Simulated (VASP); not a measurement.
# Bands of LaPt along high-symmetry lines, by element

LaPt, orthorhombic, space group Cmcm (No. 63), a = 3.985 Å, b = 11.166 Å and c = 4.546 Å. A PBEsol calculation with spin–orbit coupling by VASP (7 × 7 × 6 k-points). The size of the dots shows how much of each state lies on each element, as shares of the weight projected on atoms.

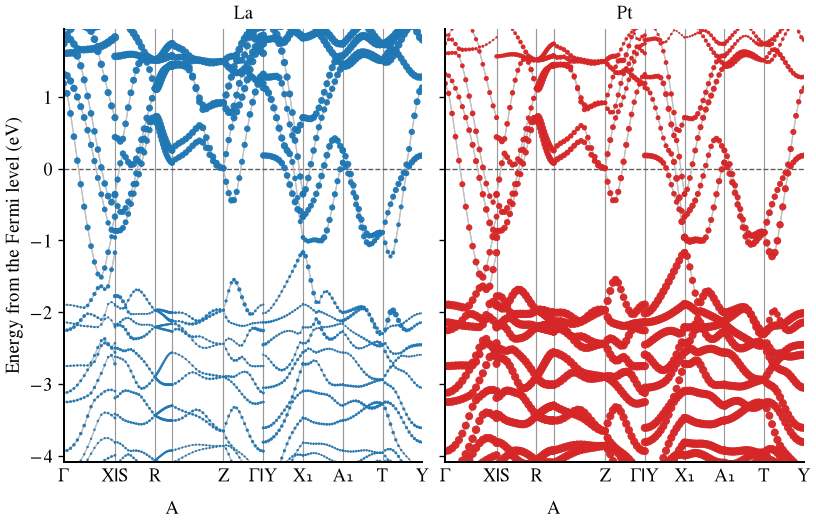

Within 0.3 eV of the Fermi level the states on these lines have 53 % of their weight on La and 47 % on Pt. The run says nothing on whether this crystal structure is the stable one.

Cost of the run (VASP, SCF and bands, PBEsol, spin-orbit, LaPt, 4 atoms, k-mesh 7×7×6, cutoff 400 eV): 21 min of wall time on 4 MPI ranks of AMD EPYC 7R43 (Zen 3), shared host.
